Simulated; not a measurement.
# Relaxation around a Li vacancy in LiCl

A Li vacancy in LiCl, a crystal with space group Fm3̄m: charge state −1, in a supercell of 53 atoms. The atoms were relaxed with PBE.

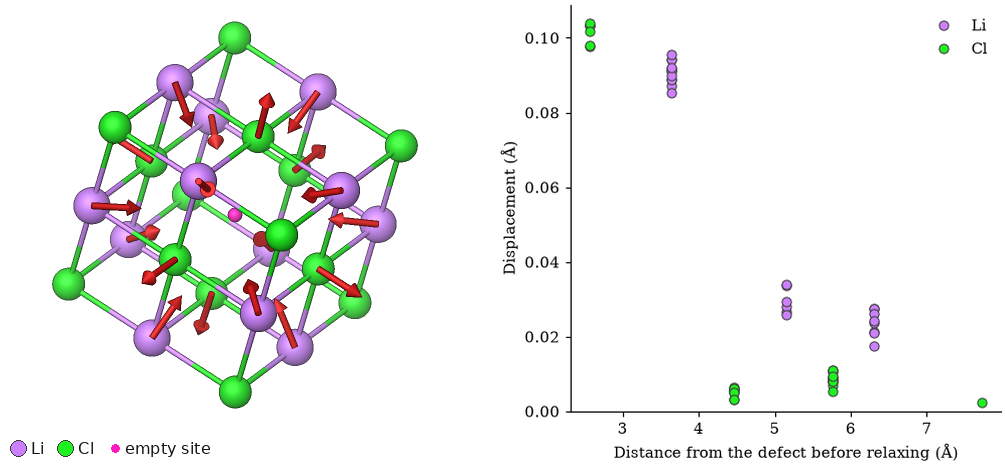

Left: the surroundings of the defect before relaxing, with arrows 14 times as long as the displacements. Right: how far each atom moves.

The nearest neighbours of the empty site are six Cl. Their distance from it grows from 2.57 to 2.68 Å on average. The largest displacement is 0.10 Å; beyond 5.5 Å, half the shortest distance between a defect and its periodic image, no atom moves by more than 0.03 Å.

Run time: 14 s on 4 threads of Arm Neoverse V2, shared host (relaxation of atoms, PBE, Li26Cl27, 53 atoms, charge -1, k-mesh 1×1×1, cutoff 420 eV).
